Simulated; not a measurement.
# TiBr2: which magnetic order is lowest

Does TiBr2 prefer parallel or opposed moments?

Calculated with an electronic-structure code; r²SCAN; plane-wave spin-polarised DFT, collinear, default PAW files, self-consistent single point.

The database entry behind the starting cell has ideal inner coordinates that were not refined, so it need not match the best structure at ambient conditions.

### Step 1. The structure

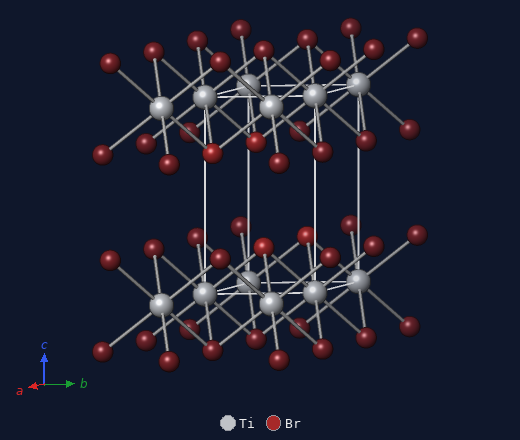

The starting structure, seen slightly off an axis (titanium light grey, bromine red). 2×1×1 cells are drawn. Some periodic images of atoms are drawn too.

### Step 2. Order 1, typed as ferro +

The first start has every moment pointing the same way.

input.yaml reads:

```yaml
crystal:
  lattice:
    - [3.629, 0.0, 0.0]
    - [-1.8145, 3.1428061903, 0.0]
    - [0.0, 0.0, 6.492]
  atoms:
    - { symbol: Ti, position: [0.0, 0.0, 0.0], spin: 1.0 }
    - { symbol: Br, position: [0.3333333333, 0.6666666667, 0.25] }
    - { symbol: Br, position: [0.6666666667, 0.3333333333, 0.75] }
magnetization:
  spin_polarized: true
kpoints:
  mp_grid: { grid: [8, 8, 4] }
hamiltonian:
  xc: r2scan
scf:
  occupations: { method: fermi_dirac, width: 0.1 }
  lower_state_search: "off"
checkpoint:
  write: ground.run
  compress: false
  write_wavefunctions: false
  write_every: 100000
output:
  write_density: true
  write_potential: true
  elf: true
  volumetric_format: npy
```

Launch:

```console
$ dft run input.yaml --threads 2 --pin off --max-ram 5120MiB --backend cpu --events-out ev --progress --plain --runs-dir out
```

Numbers of over 12 decimals in the logs are rounded to 6 here.

What it wrote:

```text
Engine: dft, aarch64-unknown-linux-gnu
Pseudopotentials: kind: paw
Pseudopotential: Ti, paw, valence charge 12, recommended cutoff 500 eV (meta_gga), Ti.paw
Pseudopotential: Br, paw, valence charge 7, recommended cutoff 500 eV (meta_gga), Br.paw
Functional definition: r2SCAN
  parameter k0 = 0.174
  parameter k1 = 0.065
  parameter a1 = 4.9479
  exchange = r2scan_x(k0 = k0, k1 = k1, a1 = a1)
  correlation = r2scan_c
Crystal: 3 atoms, lattice volume = 74.043 Å³
Basis set: ecut = 500 eV, 1907 PW (Γ), exchange–correlation on 108×108×192 points (64 copies of the dense FFT grid, shifted against one another)
Bands: 18, of which v1, the nominal top of the filled ones, is band 13 counted from 1 (12 counted from 0)
Symmetry: 12 space group operations
Space group: P-3m1 (ITA 164), of the structure as read, at distance tolerance 4.2e-5 Å
Magnetic group: BNS 164.85 (UNI 1315), of the structure as read, at distance tolerance 4.2e-5 Å
k-points: 35 of 256
Non-local potential: Ti, projectors of the file, l = 0: 3, l = 1: 2, l = 2: 3, l = 3: 1
Non-local potential: Br, projectors of the file, l = 0: 2, l = 1: 2, l = 2: 2
PAW form: soft (Blöchl's): semilocal exchange-correlation on the pseudo side does not see the compensation charge
PAW frozen core: Ti, regenerated for the run's functional (the file was generated under x = pbe(κ = 0.804, μ = 0.219515), c = pbe(β = 0.066725))
PAW frozen core: Br, regenerated for the run's functional (the file was generated under x = pbe(κ = 0.804, μ = 0.219515), c = pbe(β = 0.066725))
PAW one-centre angular grid: Ti, 590 points (default); XC on 160 Gauss nodes
PAW one-centre angular grid: Br, 302 points (default); XC on 160 Gauss nodes
Initial density: superposition of atomic densities (chi_scale 0.1, normalization cell, long waves kept (reshape's long-wave potential 0.16 eV rms))
Starting moments: Σ|m| = 1 μB on 1 of 3 sites
Initial wavefunctions: pseudopotential atomic-orbital guess
Functional: x = r2scan, c = r2scan; τ floored in thin density (d = 2e-4 eV/Å³)
SCF iter   1: F=-8054.446153 eV  HF=-8098.769766 eV  |F-HF|=4.43e1  |Δ(HF+E_count)|=         —  Δρ=1.03e-1 (↑1.03e-1 ↓5.80e-2)  dr2=4.77e1  dr2_τ=2.41e-1  dr2_m=4.62e-1  M=1.688 μB ∫|m|=1.930 μB  β_m=1.00  ethr=3.10e-3  ⟨swp⟩=6.0  Hψ=6886  notcnv=0
preconditioner: auto → Kerker (q_TF=auto, 2.292 Å⁻¹)  [metal: Δε(μ)=0.019 eV  Ē_g=7.435 eV  σ=0.100 eV  W_gap=0.05  n_scr=22 (ndim 8)  ℏωp=18.3 eV  f_vac=0.012  D(μ)=4.31/eV (n_scr^D=36)]
spin=Collinear: Kerker preconditioning applied to the charge; magnetization (m = ρ↑ − ρ↓) channel mixes plain (no charge-response kernel on spin).
SCF iter   2: F=-8091.348169 eV  HF=-8094.389785 eV  |F-HF|=3.04e0  |Δ(HF+E_count)|=    4.38e0  Δρ=2.31e-2 (↑2.31e-2 ↓1.46e-2)  dr2=4.16e0  dr2_τ=9.77e-2  dr2_m=4.37e-2  M=1.949 μB ∫|m|=1.989 μB  β_m=1.00  ethr=3.10e-3  ⟨swp⟩=3.0  Hψ=3589  notcnv=0  κ⁻¹=1.0e0(r=1)
SCF iter   3: F=-8092.792045 eV  HF=-8094.368298 eV  |F-HF|=1.58e0  |Δ(HF+E_count)|=   2.15e-2  Δρ=1.49e-2 (↑1.49e-2 ↓1.06e-2)  dr2=2.14e0  dr2_τ=3.04e-3  dr2_m=7.42e-3  M=1.997 μB ∫|m|=2.041 μB  β_m=1.00  ethr=3.10e-3  ⟨swp⟩=2.3  Hψ=2326  notcnv=0  κ⁻¹=3.2e-3(r=2)
SCF iter   4: F=-8094.007549 eV  HF=-8094.022610 eV  |F-HF|=1.51e-2  |Δ(HF+E_count)|=   3.46e-1  Δρ=9.93e-3 (↑9.93e-3 ↓6.83e-3)  dr2=2.54e-1  dr2_τ=6.74e-3  dr2_m=4.76e-3  M=1.991 μB ∫|m|=2.029 μB  β_m=1.20  ethr=3.10e-3  ⟨swp⟩=3.2  Hψ=2775  notcnv=0
Mixer restart at iter 4: flushing history
spin-set hold released at iteration 4 (site moments contracting): the magnetisation degrees of freedom join the quasi-Newton model from the next iteration; the mixer history was flushed
SCF iter   5: F=-8094.047860 eV  HF=-8094.078231 eV  |F-HF|=3.04e-2  |Δ(HF+E_count)|=   5.56e-2  Δρ=6.44e-3 (↑5.62e-3 ↓6.44e-3)  dr2=1.45e-1  dr2_τ=7.86e-4  dr2_m=2.80e-4  M=1.997 μB ∫|m|=2.049 μB  β_m=1.20  ethr=9.76e-4  ⟨swp⟩=2.1  Hψ=2333  notcnv=0  defer=1  κ⁻¹=1.0e0(r=1)
SCF iter   6: F=-8094.066267 eV  HF=-8094.077836 eV  |F-HF|=1.16e-2  |Δ(HF+E_count)|=   3.95e-4  Δρ=2.79e-3 (↑2.79e-3 ↓2.56e-3)  dr2=5.39e-2  dr2_τ=2.18e-4  dr2_m=2.87e-4  M=1.999 μB ∫|m|=2.062 μB  β_m=1.20  ethr=5.59e-4  ⟨swp⟩=2.0  Hψ=1963  notcnv=0  κ⁻¹=9.7e-2(r=2)
SCF iter   7: F=-8094.066871 eV  HF=-8094.081108 eV  |F-HF|=1.42e-2  |Δ(HF+E_count)|=   3.27e-3  Δρ=2.19e-3 (↑2.19e-3 ↓2.04e-3)  dr2=4.40e-2  dr2_τ=1.15e-4  dr2_m=9.45e-5  M=1.999 μB ∫|m|=2.058 μB  β_m=1.20  ethr=2.07e-4  ⟨swp⟩=2.0  Hψ=2070  notcnv=0  κ⁻¹=9.4e-3(r=3)
SCF iter   8: F=-8094.077557 eV  HF=-8094.082394 eV  |F-HF|=4.84e-3  |Δ(HF+E_count)|=   1.29e-3  Δρ=1.73e-3 (↑1.23e-3 ↓1.73e-3)  dr2=1.26e-2  dr2_τ=6.42e-5  dr2_m=1.57e-4  M=1.999 μB ∫|m|=2.053 μB  β_m=1.20  ethr=1.69e-4  ⟨swp⟩=2.5  Hψ=2761  notcnv=0  κ⁻¹=2.6e-3(r=4)
SCF iter   9: F=-8094.081935 eV  HF=-8094.082704 eV  |F-HF|=7.69e-4  |Δ(HF+E_count)|=   3.10e-4  Δρ=1.03e-3 (↑9.84e-4 ↓1.03e-3)  dr2=2.73e-3  dr2_τ=3.78e-5  dr2_m=6.84e-5  M=1.999 μB ∫|m|=2.055 μB  β_m=1.20  ethr=4.84e-5  ⟨swp⟩=2.7  Hψ=2137  notcnv=0  κ⁻¹=2.2e-3(r=5)
[...]
SCF iter  13: F=-8094.083344 eV  HF=-8094.083337 eV  |F-HF|=7.41e-6  |Δ(HF+E_count)|=   2.41e-5  Δρ=7.92e-5 (↑7.28e-5 ↓7.92e-5)  dr2=7.98e-6  dr2_τ=1.66e-7  dr2_m=4.33e-8  M=1.999 μB ∫|m|=2.055 μB  β_m=1.20  ethr=6.85e-8  ⟨swp⟩=2.6  Hψ=2189  notcnv=0  κ⁻¹=2.7e-5(r=8)
SCF iter  14: F=-8094.083345 eV  HF=-8094.083344 eV  |F-HF|=1.64e-6  |Δ(HF+E_count)|=   7.06e-6  Δρ=4.64e-5 (↑4.64e-5 ↓2.28e-5)  dr2=2.13e-6  dr2_τ=3.55e-8  dr2_m=2.35e-7  M=1.999 μB ∫|m|=2.055 μB  β_m=1.20  ethr=3.07e-8  ⟨swp⟩=2.9  Hψ=2173  notcnv=0  κ⁻¹=2.3e-5(r=8)
SCF iter  15: F=-8094.083347 eV  HF=-8094.083346 eV  |F-HF|=7.33e-7  |Δ(HF+E_count)|=   2.46e-6  Δρ=3.71e-5 (↑3.71e-5 ↓1.28e-5)  dr2=8.66e-7  dr2_τ=2.53e-8  dr2_m=2.00e-7  M=1.999 μB ∫|m|=2.055 μB  β_m=1.20  ethr=8.18e-9  ⟨swp⟩=2.1  Hψ=2029  notcnv=0  κ⁻¹=1.3e-5(r=8)
SCF iter  16: F=-8094.083348 eV  HF=-8094.083348 eV  |F-HF|=2.71e-7  |Δ(HF+E_count)|=   1.57e-6  Δρ=2.58e-5 (↑2.58e-5 ↓1.13e-5)  dr2=4.50e-7  dr2_τ=1.85e-8  dr2_m=6.30e-8  M=1.999 μB ∫|m|=2.055 μB  β_m=1.20  ethr=3.33e-9  ⟨swp⟩=2.0  Hψ=2117  notcnv=0  κ⁻¹=5.0e-6(r=8)
SCF iter  17: F=-8094.083349 eV  HF=-8094.083348 eV  |F-HF|=8.19e-8  |Δ(HF+E_count)|=   7.36e-7  Δρ=1.66e-5 (↑1.66e-5 ↓9.11e-6)  dr2=1.87e-7  dr2_τ=6.86e-9  dr2_m=2.37e-8  M=1.999 μB ∫|m|=2.055 μB  β_m=1.20  ethr=1.73e-9  ⟨swp⟩=2.0  Hψ=2097  notcnv=0  κ⁻¹=2.3e-5(r=8)
iter 18 did not close the SCF: its close was put off for a magnetic moment that had not settled (scf_convergence_deferred on its scf_iter line)
SCF iter  18: F=-8094.083349 eV  HF=-8094.083349 eV  |F-HF|=5.75e-8  |Δ(HF+E_count)|=   3.48e-7  Δρ=1.00e-5 (↑1.00e-5 ↓4.26e-6)  dr2=5.82e-8  dr2_τ=1.44e-9  dr2_m=1.01e-8  M=1.999 μB ∫|m|=2.055 μB  β_m=1.20  ethr=3.85e-10  ⟨swp⟩=4.2  Hψ=4834  notcnv=0  κ⁻¹=2.8e-5(r=8)
iter 19 did not close the SCF: its close was put off for a magnetic moment that had not settled (scf_convergence_deferred on its scf_iter line)
SCF iter  19: F=-8094.083349 eV  HF=-8094.083349 eV  |F-HF|=2.62e-8  |Δ(HF+E_count)|=   1.39e-7  Δρ=7.43e-6 (↑7.43e-6 ↓3.01e-6)  dr2=3.47e-8  dr2_τ=8.17e-10  dr2_m=5.09e-9  M=1.999 μB ∫|m|=2.055 μB  β_m=1.20  ethr=2.24e-10  ⟨swp⟩=1.0  Hψ=3681  notcnv=0  κ⁻¹=2.5e-5(r=8)
SCF iter  20: F=-8094.083349 eV  HF=-8094.083349 eV  |F-HF|=7.44e-10  |Δ(HF+E_count)|=   1.04e-7  Δρ=4.18e-6 (↑4.18e-6 ↓2.11e-6)  dr2=1.36e-8  dr2_τ=2.24e-10  dr2_m=1.56e-9  M=1.999 μB ∫|m|=2.055 μB  ethr=1.33e-10  ⟨swp⟩=1.0  Hψ=3727  notcnv=0
SCF 1 converged in 20 iterations: F = -8094.083349 eV  dr2 = 1.36e-8
  greatest PAW one-centre occupation: 1.003 electrons in one spin orbital (limit 2), on the Ti atom at site 0 (counted from 0), in its partial waves of l = 1
this state was not tested for a lower state beside it, because the mixer in use, unlike msr1, does not test its closes by its own steps (another_mixer; see scf.mixing.algorithm and scf.lower_state_search)
SCF converged after 20 iterations
Magnetization: 1.9993 μB (13.9996 up, 12.0004 down)
Absolute magnetization: 2.0538 μB (∫|ρ↑−ρ↓|, with the PAW one-centre terms)
Spin contamination: 0.0085 ħ² per cell (⟨S²⟩ above its minimum at these occupations)
Per-site moments (μB) at R_I (Å): [(1.532780, 1.093242), (0.012562, 1.093242), (0.012562, 1.093242)]
Free energy (F): -8094.083349 eV
Harris-Foulkes:  -8094.083349 eV  (|F-HF|=7.44e-10)
Internal energy: -8094.023538 eV  (E = F + TS)
E sigma→0 (E₀):  -8094.053443 eV
Entropy (-TS):   -0.059811 eV (-19.937 meV/atom)
Fermi energy:    7.909665 eV
--- Per-component energies (eV) ---
  E_band       = -256.749773
  E_kinetic    = 543.465239
  E_local      = -1887.240211  (includes V_loc(G=0)·N_el)
  E_nonlocal   = 153.093110
  E_hartree    = 740.764843
  E_xc         = -595.414554
  E_vxc        = -362.623156  (∫ρ·V_xc dr)
  E_paw        = -5600.050582  (= ΣΔE_a)
  E_vpaw       = -205.396613  (= ΣTr[D̂ρ^β])
  E_aug_tail   = 0.000098  (compensation charges beyond the density's cutoff)
  E_vtau       = 20.422514  (kinetic-family band-sum trace: ∫τ·v_τ [+ j·A + Jᵃ·Aᵃ] dr)
  E_ewald      = -1448.071637
  E_core_change = -0.569845  (= ΣΔE_core)
  E_smearing   = -0.059811  (= −TS)
  E_closure    = 0.000000  (closes the sum)
  Σ components = -8094.083349   (vs F -8094.083349, Δ=0.00e0)
--- Band table (eV; the first three rows and the last of 70) ---
  k-point 0 ↑: bands = [... 9 lower, 3.9448, 4.5059, 4.5059, 7.0891, 7.0891, 7.2833, 9.6324, 9.6324, ... 1 higher]
  k-point 1 ↑: bands = [... 9 lower, 3.3892, 4.4597, 4.4597, 7.0854, 7.0854, 7.4227, 9.6903, 9.6903, ... 1 higher]
  k-point 2 ↑: bands = [... 9 lower, 3.4187, 4.4115, 4.4115, 7.0818, 7.0818, 7.5088, 9.7490, 9.7490, ... 1 higher]
  k-point 34 ↓: bands = [... 9 lower, 2.4141, 2.9892, 3.0788, 9.4977, 10.3093, 10.3389, 10.6599, 11.1169, ... 1 higher]
```

The job ended after 16 s (2 threads of Arm Neoverse V1, shared host; peak memory 0.52 GiB).

Site moment by atom:

| atom | site moment (μB) |
| --- | --- |
| Ti1 | 1.53 |
| Br2 | 0.01 |
| Br3 | 0.01 |

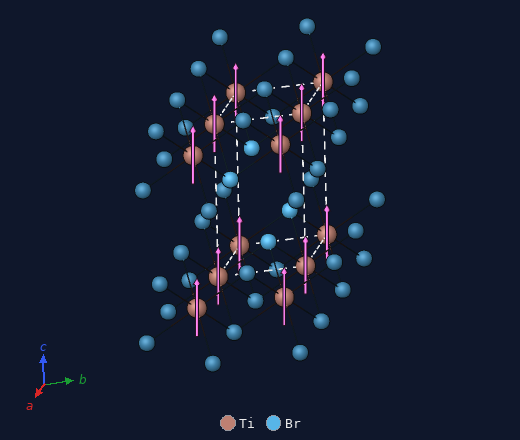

Site moment as arrows, the longest 1.53 μB. Up and down stand for the sign. Arrows give size and sign along the axis of quantisation, drawn up and down the page. 2×1×1 cells are drawn. Some periodic images of atoms are drawn too.

The run ends ferromagnetic, with moments up to 1.53 μB.

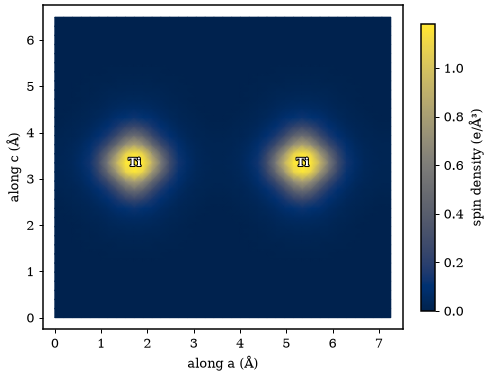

Spin density in the ac plane at fractional y = 0.000, with atoms of Ti within 0.2 Å of it. The map starts off the cell's origin, so that atoms lie inside it.

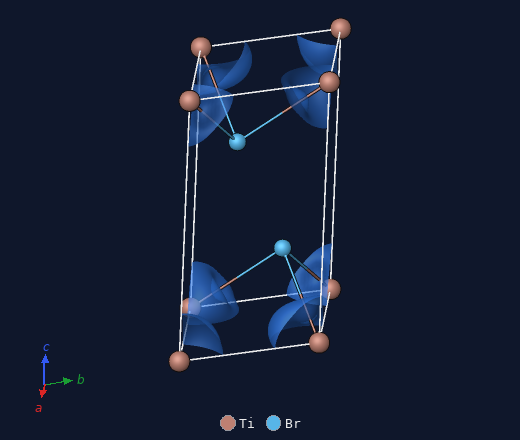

Surface of spin density = 0.072 e/Å³, which holds about 70 % of the integral of its size. Bonds to atoms that aren't drawn are left out.

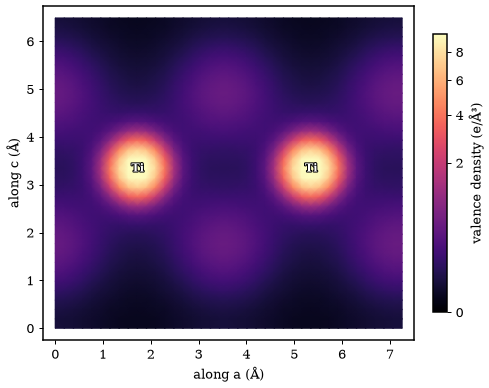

Valence density in the ac plane at fractional y = 0.000, with atoms of Ti within 0.2 Å of it. It is the smooth field of the valence electrons, not physical close to the nuclei. The map starts off the cell's origin, so that atoms lie inside it. The colour scale is stretched toward low values.

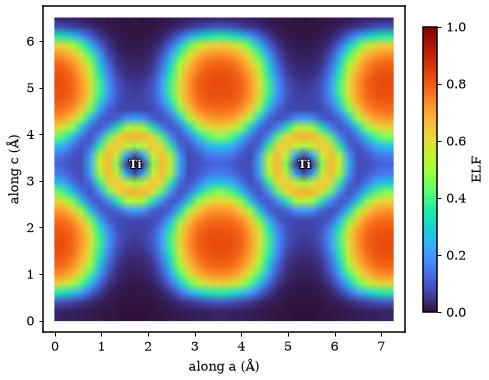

ELF in the ac plane at fractional y = 0.000, with atoms of Ti within 0.2 Å of it. It is the smooth field of the valence electrons, not physical close to the nuclei. The map starts off the cell's origin, so that atoms lie inside it.

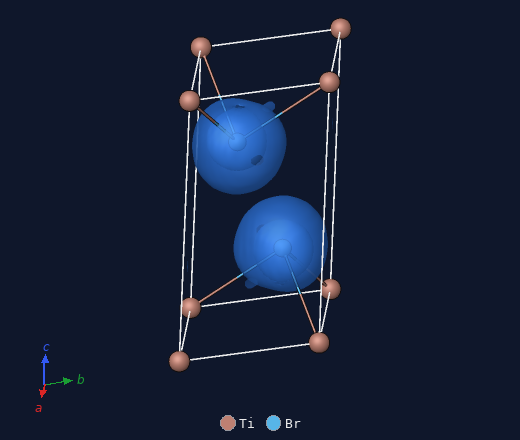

Surface of ELF = 0.82. Bonds to atoms that aren't drawn are left out.

### Step 3. Run 2 (antiferro q=(0,1/2,1/2) +−)

Wavevectors q are in fractions of the reciprocal vectors of the first cell as typed.

Now an order with opposed moments, at the same cutoff and smearing.

This order needs a doubled cell of 6 atoms.

input.yaml, the sections that differ from step 2:

```yaml
crystal:
  lattice:
    - [3.629, 0.0, 0.0]
    - [-3.629, 6.2856123806, 0.0]
    - [-1.8145, 3.1428061903, 6.492]
  atoms:
    - { symbol: Ti, position: [0.0, 0.0, 0.0], spin: 1.0 }
    - { symbol: Ti, position: [0.0, 0.5, 0.0], spin: -1.0 }
    - { symbol: Br, position: [0.3333333333, 0.2083333333, 0.25] }
    - { symbol: Br, position: [0.3333333333, 0.7083333333, 0.25] }
    - { symbol: Br, position: [0.6666666667, 0.7916666666, 0.75] }
    - { symbol: Br, position: [0.6666666667, 0.2916666666, 0.75] }
kpoints:
  mp_grid: { grid: [8, 8, 8] }
# magnetization, hamiltonian, scf, checkpoint: as in step 2
# output: removed
```

What it wrote:

```text
[...]
Crystal: 6 atoms, lattice volume = 148.086 Å³
Basis set: ecut = 500 eV, 3787 PW (Γ), exchange–correlation on 108×216×240 points (64 copies of the dense FFT grid, shifted against one another)
Bands: 33, of which v1, the nominal top of the filled ones, is band 26 counted from 1 (25 counted from 0)
Symmetry: 4 space group operations
[...]
k-points: 150 of 512
[...]
Starting moments: Σ|m| = 2 μB on 2 of 6 sites
Starting magnetic order: antiferromagnet; a translation exchanges its spin sublattices: spin-degenerate at every k-point
[...]
SCF iter   1: F=-16109.536021 eV  HF=-16197.580084 eV  |F-HF|=8.80e1  |Δ(HF+E_count)|=         —  Δρ=8.30e-2 (↑8.30e-2 ↓8.30e-2)  dr2=9.47e1  dr2_τ=4.71e-1  dr2_m=7.90e-1  M=0.000 μB ∫|m|=3.640 μB  β_m=1.00  ethr=3.10e-3  ⟨swp⟩=7.3  Hψ=24057  notcnv=0
[...]
SCF iter  16: F=-16188.274013 eV  HF=-16188.272020 eV  |F-HF|=1.99e-3  |Δ(HF+E_count)|=   3.83e-3  Δρ=2.39e-3 (↑2.39e-3 ↓2.39e-3)  dr2=1.05e-2  dr2_τ=1.09e-4  dr2_m=4.84e-4  M=0.000 μB ∫|m|=3.715 μB  β_m=0.30  ethr=4.15e-6  ⟨swp⟩=2.0  Hψ=9393  notcnv=0
[...]
spin-set hold released at iteration 16 (site moments' squared step at or under half its running peak, from the soft ceiling on): the magnetisation degrees of freedom join the quasi-Newton model from the next iteration; the mixer history was flushed
SCF iter  17: F=-16188.276384 eV  HF=-16188.273796 eV  |F-HF|=2.59e-3  |Δ(HF+E_count)|=   1.78e-3  Δρ=1.86e-3 (↑1.86e-3 ↓1.86e-3)  dr2=5.91e-3  dr2_τ=6.13e-5  dr2_m=4.28e-4  M=0.000 μB ∫|m|=3.714 μB  β_m=0.30  ethr=4.15e-6  ⟨swp⟩=2.0  Hψ=5922  notcnv=0  κ⁻¹=1.0e0(r=1)
[...]
SCF iter  27: F=-16188.282907 eV  HF=-16188.282907 eV  |F-HF|=3.78e-8  |Δ(HF+E_count)|=   1.25e-7  Δρ=2.61e-6 (↑2.61e-6 ↓2.61e-6)  dr2=7.29e-9  dr2_τ=5.63e-10  dr2_m=3.59e-9  M=0.000 μB ∫|m|=3.715 μB  ethr=1.12e-10  ⟨swp⟩=1.0  Hψ=14617  notcnv=0
SCF 1 converged in 27 iterations: F = -16188.282907 eV  dr2 = 7.29e-9
[...]
SCF converged after 27 iterations
Magnetization: 0.0000 μB (26.0000 up, 26.0000 down)
Absolute magnetization: 3.7067 μB (∫|ρ↑−ρ↓|, with the PAW one-centre terms)
[...]
Per-site moments (μB) at R_I (Å): [(1.439684, 1.093242), (-1.439684, 1.093242), (0.00380534, 1.093242), (-0.00380534, 1.093242), (0.00380534, 1.093242), (-0.00380534, 1.093242)]
Free energy (F): -16188.282907 eV
[...]
Internal energy: -16188.239417 eV  (E = F + TS)
E sigma→0 (E₀):  -16188.261162 eV
Entropy (-TS):   -0.043491 eV (-7.248 meV/atom)
Fermi energy:    7.774259 eV
[...]
```

Wall time 2.1 min (2 threads); peak memory 1.5 GiB; 4 min of CPU time.

Site moment by atom:

| atom | site moment (μB) |
| --- | --- |
| Ti1 | 1.44 |
| Ti2 | -1.44 |
| Br3 | 0.00 |
| Br4 | 0.00 |
| Br5 | 0.00 |
| Br6 | 0.00 |

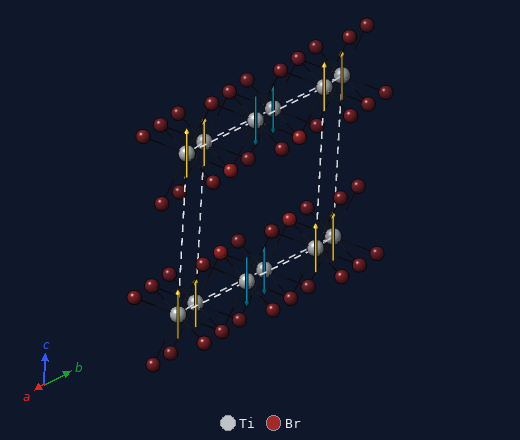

Site moment as arrows, the longest 1.44 μB. Up and down stand for the sign. Arrows give size and sign along the axis of quantisation, drawn up and down the page. The two directions have two colours. Some periodic images of atoms are drawn too.

The run ends antiferromagnetic, with moments up to 1.44 μB, 19.4 meV an atom below the first run in free energy.

(Continued in part 2 of 2.)

[Logs and program files are shortened in this print: banners, set-up blocks, solver, clock and traceback lines can be left out without a mark of their own.]

[Logs are printed without paths, hosts, clocks, repeated set-up lines and the standing remarks that a program may print on its own settings, such as how far it seeks lower states.]

[Hosts, paths, dates, database ids (printed as entryN), source tags and the programs' standing remarks are cut or masked in the printed files.]

[Where a cell is said to come from a database of computed structures, the database is the Materials Project.]
